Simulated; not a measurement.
# Collinear magnetic orders of GdNi2As2

Does GdNi2As2 prefer parallel or opposed moments?

Calculated with an electronic-structure code; PBEsol with U = 6 eV on Gd f; plane-wave spin-polarised DFT, collinear, default PAW files, self-consistent single point.

## 1. The starting structure

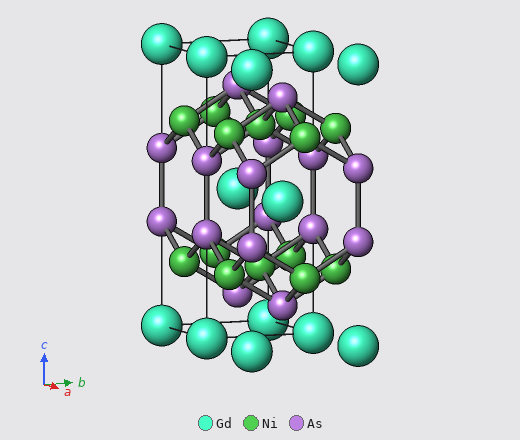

The starting structure, seen slightly off an axis (gadolinium teal, nickel green, arsenic purple). 2×1×1 cells are drawn. This picture shows the conventional cell, with its axes. Some periodic images of atoms are drawn too.

## 2. Run 1 (ferro +++)

A self-consistent run from these starting moments shows which magnetic state they lead to.

All moments start parallel, the simplest order.

Input file input.yaml:

```yaml
crystal:
  lattice:
    - [-2.0156185341, 2.0156185341, 4.9523371611]
    - [2.0156185341, -2.0156185341, 4.9523371611]
    - [2.0156185341, 2.0156185341, -4.9523371611]
  atoms:
    - { symbol: Gd, position: [0.0, 0.0, 0.0], spin: 7.0 }
    - { symbol: Ni, position: [0.75, 0.25, 0.5], spin: 1.0 }
    - { symbol: Ni, position: [0.25, 0.75, 0.5], spin: 1.0 }
    - { symbol: As, position: [0.3693613, 0.3693613, 0.0] }
    - { symbol: As, position: [0.6306387, 0.6306387, 0.0] }
magnetization:
  spin_polarized: true
kpoints:
  mp_grid: { grid: [12, 12, 12] }
hamiltonian:
  xc: pbesol
  hubbard:
    sites: [{ species: Gd, l: f, u_eff: 6.0 }]
    projectors: ortho-atomic
scf:
  occupations: { method: fermi_dirac, width: 0.1 }
checkpoint:
  write: ground.run
  compress: false
  write_wavefunctions: false
  write_every: 100000
```

The run is started by

```
$ dft run input.yaml --threads 4 --pin off --max-ram 8192MiB --backend cpu --events-out ev --progress --plain --runs-dir out
```

Numbers of over 12 decimals in the logs are rounded to 6 here.

Log:

```text
basis.fft_grid_basis auto: the FFT boxes are laid along the combinations [[1, 0, 1], [0, 1, 1], [0, 0, 1]] of the cell's own vectors, 4.031, 4.031 and 5.714 Å long. The dense box has 27×27×40 points. Along the cell's own vectors, as sized, it would have 40×40×40, 2.19 times as many. Of the 16 symmetry operations that the crystal satisfies within crystal.symmetry.tolerance (time reversal apart; of a slab, those that k [...]
Engine: dft, aarch64-unknown-linux-gnu
Pseudopotentials: kind: paw
Pseudopotential: Gd, paw, valence charge 18, recommended cutoff 420 eV (normal), Gd.paw
Pseudopotential: Ni, paw, valence charge 18, recommended cutoff 420 eV (normal), Ni.paw
Pseudopotential: As, paw, valence charge 15, recommended cutoff 420 eV (normal), As.paw
Functional definition: PBEsol
  exchange = pbesol_x
  correlation = pbesol_c
Crystal: 5 atoms, lattice volume = 80.480 Å³
Basis set: ecut = 420 eV, 1621 PW (Γ), FFT grids on a1+a3, a2+a3, a3
Bands: 56, of which v1, the nominal top of the filled ones, is band 42 counted from 1 (41 counted from 0)
Symmetry: 16 space group operations
Space group: I4/mmm (ITA 139), of the structure as read, at distance tolerance 4.3e-5 Å
Magnetic group: BNS 139.531 (UNI 1191), of the structure as read, at distance tolerance 4.3e-5 Å
k-points: 163 of 1728
Non-local potential: Gd, projectors of the file, l = 0: 3, l = 1: 2, l = 2: 2, l = 3: 3
Non-local potential: Ni, projectors of the file, l = 0: 3, l = 1: 2, l = 2: 3, l = 3: 1
Non-local potential: As, projectors of the file, l = 0: 2, l = 1: 2, l = 2: 3, l = 3: 1
PAW form: soft (Blöchl's): semilocal exchange-correlation on the pseudo side does not see the compensation charge
PAW frozen core: Gd, regenerated for the run's functional, and the local potential with it (the file was generated under x = pbe(κ = 0.804, μ = 0.219515), c = pbe(β = 0.066725))
PAW frozen core: Ni, regenerated for the run's functional, and the local potential with it (the file was generated under x = pbe(κ = 0.804, μ = 0.219515), c = pbe(β = 0.066725))
PAW frozen core: As, regenerated for the run's functional, and the local potential with it (the file was generated under x = pbe(κ = 0.804, μ = 0.219515), c = pbe(β = 0.066725))
PAW one-centre angular grid: Gd, 590 points (default); XC on 64 Gauss nodes
PAW one-centre angular grid: Ni, 590 points (default); XC on 64 Gauss nodes
PAW one-centre angular grid: As, 590 points (default); XC on 64 Gauss nodes
Initial density: superposition of atomic densities (chi_scale 0.1, normalization cell, long waves kept (reshape's long-wave potential 0.00 eV rms))
Starting moments: Σ|m| = 2 μB on 2 of 5 sites
Initial wavefunctions: pseudopotential atomic-orbital guess
Functional: x = pbesol(κ = 0.804, μ = 0.123457), c = pbesol(β = 0.046)
iter 1 solved again at ethr=1.58e-3 eV; its pass at ethr=3.10e-3 eV (dr2=1.33e0 eV) is discarded
SCF iter   1: F=—  HF=-30467.560212 eV  |F-HF|=—  |Δ(HF+E_count)|=         —  Δρ=6.28e-2 (↑6.28e-2 ↓4.39e-2)  dr2=1.94e0  dr2_m=1.81e0  M=7.414 μB ∫|m|=7.659 μB  β_m=0.30  ethr=1.58e-3  ⟨swp⟩=1.2  Hψ=82660  notcnv=0
preconditioner: auto → Kerker (q_TF=auto, 2.748 Å⁻¹)  [metal: Δε(μ)=0.015 eV  Ē_g=10.661 eV  σ=0.100 eV  W_gap=0.04  n_scr=32 (ndim 8)  ℏωp=28.1 eV  f_vac=0.000  D(μ)=2.38/eV (n_scr^D=14)]
spin=Collinear: Kerker preconditioning applied to the charge; magnetization (m = ρ↑ − ρ↓) channel mixes plain (no charge-response kernel on spin).
SCF iter   2: F=—  HF=-30467.550610 eV  |F-HF|=—  |Δ(HF+E_count)|=   9.60e-3  Δρ=5.99e-2 (↑3.30e-2 ↓5.99e-2)  dr2=1.37e0  dr2_m=1.43e0  M=7.285 μB ∫|m|=7.507 μB  β_m=0.65  ethr=1.58e-3  ⟨swp⟩=2.1  Hψ=23946  notcnv=0
SCF iter   3: F=—  HF=-30467.907035 eV  |F-HF|=—  |Δ(HF+E_count)|=   3.56e-1  Δρ=4.02e-2 (↑4.02e-2 ↓1.59e-2)  dr2=7.51e-1  dr2_m=3.88e-1  M=7.266 μB ∫|m|=7.449 μB  β_m=0.81  ethr=1.58e-3  ⟨swp⟩=3.3  Hψ=34904  notcnv=0
SCF iter   4: F=—  HF=-30468.093998 eV  |F-HF|=—  |Δ(HF+E_count)|=   1.87e-1  Δρ=1.73e-2 (↑1.36e-2 ↓1.73e-2)  dr2=5.55e-1  dr2_m=3.28e-3  M=7.079 μB ∫|m|=7.260 μB  β_m=0.66  ethr=8.94e-4  ⟨swp⟩=3.0  Hψ=38019  notcnv=0
SCF iter   5: F=—  HF=-30467.927545 eV  |F-HF|=—  |Δ(HF+E_count)|=   1.66e-1  Δρ=3.97e-3 (↑3.97e-3 ↓2.14e-3)  dr2=9.76e-3  dr2_m=4.24e-3  M=7.081 μB ∫|m|=7.286 μB  β_m=0.66  ethr=6.61e-4  ⟨swp⟩=3.0  Hψ=36014  notcnv=0
SCF iter   6: F=—  HF=-30467.936436 eV  |F-HF|=—  |Δ(HF+E_count)|=   8.89e-3  Δρ=3.81e-3 (↑3.81e-3 ↓1.89e-3)  dr2=1.70e-2  dr2_m=1.21e-3  M=7.082 μB ∫|m|=7.290 μB  β_m=0.83  ethr=1.16e-5  ⟨swp⟩=2.0  Hψ=29150  notcnv=0
SCF iter   7: F=—  HF=-30467.936800 eV  |F-HF|=—  |Δ(HF+E_count)|=   3.64e-4  Δρ=7.62e-4 (↑5.39e-4 ↓7.62e-4)  dr2=1.11e-3  dr2_m=3.53e-5  M=7.074 μB ∫|m|=7.306 μB  β_m=0.79  ethr=1.16e-5  ⟨swp⟩=2.1  Hψ=27033  notcnv=0
SCF iter   8: F=—  HF=-30467.936808 eV  |F-HF|=—  |Δ(HF+E_count)|=   8.31e-6  Δρ=3.59e-4 (↑3.59e-4 ↓3.40e-4)  dr2=1.99e-4  dr2_m=1.33e-5  M=7.073 μB ∫|m|=7.305 μB  β_m=0.90  ethr=1.32e-6  ⟨swp⟩=2.8  Hψ=30421  notcnv=0
SCF iter   9: F=—  HF=-30467.936831 eV  |F-HF|=—  |Δ(HF+E_count)|=   2.25e-5  Δρ=1.82e-4 (↑1.21e-4 ↓1.82e-4)  dr2=5.20e-5  dr2_m=1.70e-6  M=7.074 μB ∫|m|=7.304 μB  β_m=0.80  ethr=2.37e-7  ⟨swp⟩=2.0  Hψ=23996  notcnv=0
Initial density: handed on by an earlier stage of this run
Starting moments: Σ|m| = 2 μB on 2 of 5 sites; this step starts from the density that it was given
iter 1 solved again at ethr=6.42e-8 eV; its pass at ethr=1.19e-6 eV (dr2=5.39e-5 eV) is discarded
SCF iter   1: F=—  HF=-30467.936838 eV  |F-HF|=—  |Δ(HF+E_count)|=         —  Δρ=1.74e-4 (↑1.13e-4 ↓1.74e-4)  dr2=4.35e-5  dr2_m=2.35e-6  M=7.074 μB ∫|m|=7.303 μB  ethr=6.42e-8  ⟨swp⟩=1.9  Hψ=121763  notcnv=0
iteration 1: the SCF starts in the orbital order of the open f shells that the search before it chose, by its bands or by converging an SCF in each of two, with that order's moments; no other order was found more than 0.2 meV higher (one found slightly lower counts as degenerate)
preconditioner: auto → Kerker (q_TF=auto, 2.748 Å⁻¹)  [metal: Δε(μ)=0.011 eV  Ē_g=10.766 eV  σ=0.100 eV  W_gap=0.03  n_scr=32 (ndim 8)  ℏωp=28.1 eV  f_vac=0.000  D(μ)=1.86/eV (n_scr^D=10)]
spin=Collinear: Kerker preconditioning applied to the charge; magnetization (m = ρ↑ − ρ↓) channel mixes plain (no charge-response kernel on spin).
SCF iter   2: F=—  HF=-30467.937189 eV  |F-HF|=—  |Δ(HF+E_count)|=         —  Δρ=1.18e-3 (↑1.18e-3 ↓1.13e-3)  dr2=3.49e-3  dr2_m=6.35e-7  M=7.074 μB ∫|m|=7.305 μB  β_m=0.30  ethr=5.18e-8  ⟨swp⟩=3.0  Hψ=34719  notcnv=0
Mixer restart at iter 2: flushing history
SCF iter   3: F=—  HF=-30467.936909 eV  |F-HF|=—  |Δ(HF+E_count)|=   2.80e-4  Δρ=5.73e-4 (↑5.60e-4 ↓5.73e-4)  dr2=5.75e-4  dr2_m=8.13e-8  M=7.074 μB ∫|m|=7.303 μB  β_m=0.25  ethr=5.18e-8  ⟨swp⟩=3.0  Hψ=35717  notcnv=0
SCF iter   4: F=—  HF=-30467.936829 eV  |F-HF|=—  |Δ(HF+E_count)|=   8.04e-5  Δρ=5.48e-5 (↑5.48e-5 ↓5.32e-5)  dr2=2.32e-5  dr2_m=8.48e-8  M=7.074 μB ∫|m|=7.304 μB  β_m=0.43  ethr=5.18e-8  ⟨swp⟩=2.0  Hψ=32248  notcnv=0
SCF iter   5: F=—  HF=-30467.936823 eV  |F-HF|=—  |Δ(HF+E_count)|=   5.26e-6  Δρ=4.00e-5 (↑3.19e-5 ↓4.00e-5)  dr2=2.85e-6  dr2_m=1.70e-8  M=7.074 μB ∫|m|=7.304 μB  β_m=0.69  ethr=2.76e-8  ⟨swp⟩=2.0  Hψ=22450  notcnv=0
SCF iter   6: F=—  HF=-30467.936824 eV  |F-HF|=—  |Δ(HF+E_count)|=   6.78e-7  Δρ=3.98e-5 (↑3.79e-5 ↓3.98e-5)  dr2=3.32e-6  dr2_m=1.33e-9  M=7.074 μB ∫|m|=7.304 μB  β_m=0.78  ethr=3.40e-9  ⟨swp⟩=2.0  Hψ=23054  notcnv=0
SCF iter   7: F=—  HF=-30467.936824 eV  |F-HF|=—  |Δ(HF+E_count)|=   3.91e-7  Δρ=9.52e-6 (↑9.52e-6 ↓8.29e-6)  dr2=2.43e-7  dr2_m=3.19e-10  M=7.074 μB ∫|m|=7.304 μB  β_m=0.89  ethr=3.40e-9  ⟨swp⟩=2.0  Hψ=21104  notcnv=0
SCF iter   8: F=-30467.936824 eV  HF=-30467.936824 eV  |F-HF|=1.55e-8  |Δ(HF+E_count)|=   1.23e-8  Δρ=2.33e-6 (↑2.33e-6 ↓2.12e-6)  dr2=1.31e-8  dr2_m=5.23e-11  M=7.074 μB ∫|m|=7.304 μB  ethr=1.19e-10  ⟨swp⟩=2.0  Hψ=50246  notcnv=0
SCF 1 converged in 8 iterations: F = -30467.936824 eV  dr2 = 1.31e-8
  greatest PAW one-centre occupation: 1.001 electrons in one spin orbital (limit 2), on the Ni atom at site 2 (counted from 0), in its partial waves of l = 1
SCF converged after 17 iterations (9 of them in the search for the orbital order of the open f shells)
Magnetization: 7.0736 μB (45.5368 up, 38.4632 down)
Absolute magnetization: 7.3046 μB (∫|ρ↑−ρ↓|, with the PAW one-centre terms)
Spin contamination: 0.0853 ħ² per cell (⟨S²⟩ above its minimum at these occupations)
Per-site moments (μB) at R_I (Å): [(7.080742, 1.291310), (-0.028119, 0.963909), (-0.028119, 0.963909), (-0.017929, 0.963909), (-0.017929, 0.963909)]
Free energy (F): -30467.936824 eV
Harris-Foulkes:  -30467.936824 eV  (|F-HF|=1.55e-8)
Internal energy: -30467.872891 eV  (E = F + TS)
E sigma→0 (E₀):  -30467.904857 eV
Entropy (-TS):   -0.063933 eV (-12.787 meV/atom)
Fermi energy:    16.424080 eV
--- Per-component energies (eV) ---
  E_band       = -931.495445
  E_kinetic    = 1187.751698
  E_local      = -12979.568117  (includes V_loc(G=0)·N_el)
  E_nonlocal   = 237.193290
  E_hartree    = 5995.234076
  E_xc         = -562.129052
  E_vxc        = -635.222185  (∫ρ·V_xc dr)
  E_hubbard    = 0.118823  (on-site DFT+U / exact-exchange correction)
  E_vhub       = -20.841131  (the Hubbard potential's part of the band-sum identity)
  E_paw        = -13133.764829  (= ΣΔE_a)
  E_vpaw       = -711.290533  (= ΣTr[D̂ρ^β])
  E_aug_tail   = 0.000952  (compensation charges beyond the density's cutoff)
  E_ewald      = -11215.698337
  E_core_change = 2.988606  (= ΣΔE_core)
  E_smearing   = -0.063933  (= −TS)
  E_closure    = 0.000000  (closes the sum)
  Σ components = -30467.936824   (vs F -30467.936824, Δ=0.00e0)
Occupation matrices written to <dir>
```

The job ended after 77 s (4 threads of Arm Neoverse V1, shared host; peak memory 1.4 GiB; 5 min of CPU time).

The column dr2 measures how far the density is from self-consistency, as an energy; F and HF (Harris–Foulkes) agree once it is small.

Site moment by atom:

| atom | site moment (μB) |
| --- | --- |
| Gd1 | 7.08 |
| Ni2 | -0.03 |
| Ni3 | -0.03 |
| As4 | -0.02 |
| As5 | -0.02 |

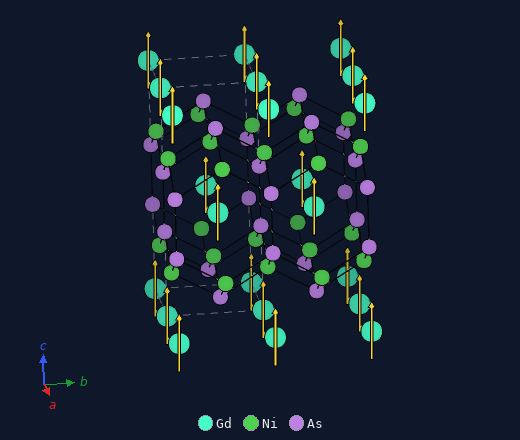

Site moment as arrows, the longest 7.08 μB. Up and down stand for the sign. Arrows give size and sign along the axis of quantisation, drawn up and down the page. 2×2×1 conventional cells are drawn. Some periodic images of atoms are drawn too.

The run ends ferromagnetic, with moments up to 7.08 μB; some typed moments fell under 0.15 μB.

## 3. Order 2, typed as ferri ++−

Opposed moments come next; the k mesh has the same density, so that energies compare.

Edit input.yaml of step 2 so:

```diff
@@ -8,3 +8,3 @@
     - { symbol: Ni, position: [0.75, 0.25, 0.5], spin: 1.0 }
-    - { symbol: Ni, position: [0.25, 0.75, 0.5], spin: 1.0 }
+    - { symbol: Ni, position: [0.25, 0.75, 0.5], spin: -1.0 }
     - { symbol: As, position: [0.3693613, 0.3693613, 0.0] }
```

Log:

```text
[...]
Crystal: 5 atoms, lattice volume = 80.480 Å³
Basis set: ecut = 420 eV, 1621 PW (Γ), FFT grids on a1+a3, a2+a3, a3
Bands: 56, of which v1, the nominal top of the filled ones, is band 42 counted from 1 (41 counted from 0)
Symmetry: 8 space group operations
[...]
k-points: 163 of 1728 (time reversal used)
[...]
Starting moments: Σ|m| = 2 μB on 2 of 5 sites
[...]
SCF iter   9: F=-30467.936824 eV  HF=-30467.936824 eV  |F-HF|=7.18e-8  |Δ(HF+E_count)|=  1.86e-10  Δρ=5.69e-6 (↑5.07e-6 ↓5.69e-6)  dr2=8.03e-8  dr2_m=1.37e-10  M=7.074 μB ∫|m|=7.304 μB  ethr=1.19e-10  ⟨swp⟩=1.9  Hψ=42010  notcnv=0
SCF 1 converged in 9 iterations: F = -30467.936824 eV  dr2 = 8.03e-8
[...]
SCF converged after 19 iterations (10 of them in the search for the orbital order of the open f shells)
Magnetization: 7.0736 μB (45.5368 up, 38.4632 down)
Absolute magnetization: 7.3046 μB (∫|ρ↑−ρ↓|, with the PAW one-centre terms)
[...]
Per-site moments (μB) at R_I (Å): [(7.080744, 1.291310), (-0.028114, 0.963909), (-0.028125, 0.963909), (-0.017929, 0.963909), (-0.017929, 0.963909)]
Free energy (F): -30467.936824 eV
[...]
Internal energy: -30467.872890 eV  (E = F + TS)
E sigma→0 (E₀):  -30467.904857 eV
Entropy (-TS):   -0.063933 eV (-12.787 meV/atom)
Fermi energy:    16.424089 eV
[...]
Occupation matrices written to <dir>
```

Elapsed: 2.1 min, on 4 threads; peak memory 1.6 GiB; 8.1 min of CPU time.

Site moment by atom:

| atom | site moment (μB) |
| --- | --- |
| Gd1 | 7.08 |
| Ni2 | -0.03 |
| Ni3 | -0.03 |
| As4 | -0.02 |
| As5 | -0.02 |

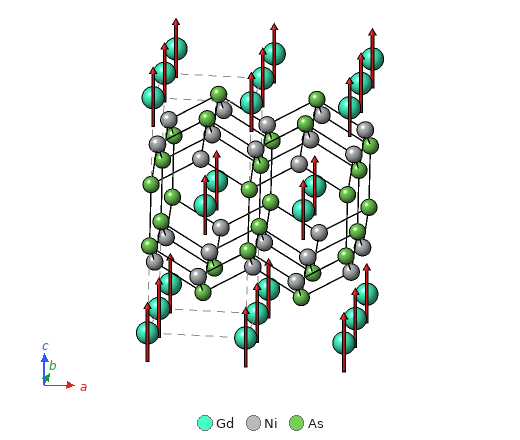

Site moment as arrows, the longest 7.08 μB. Up and down stand for the sign. Arrows give size and sign along the axis of quantisation, drawn up and down the page. 2×2×1 conventional cells are drawn. Some periodic images of atoms are drawn too.

The run ends ferromagnetic, with moments up to 7.08 μB; some typed moments fell under 0.15 μB.

(Continued in part 2 of 2.)

[Logs and program files are shortened in this print: banners, set-up blocks, solver, clock and traceback lines can be left out without a mark of their own.]

[Logs are printed without paths, hosts, clocks, repeated set-up lines and the standing remarks that a program may print on its own settings, such as how far it seeks lower states.]

[Hosts, paths, dates, database ids (printed as entryN), source tags and the programs' standing remarks are cut or masked in the printed files.]

[Where a cell is said to come from a database of computed structures, the database is the Materials Project.]
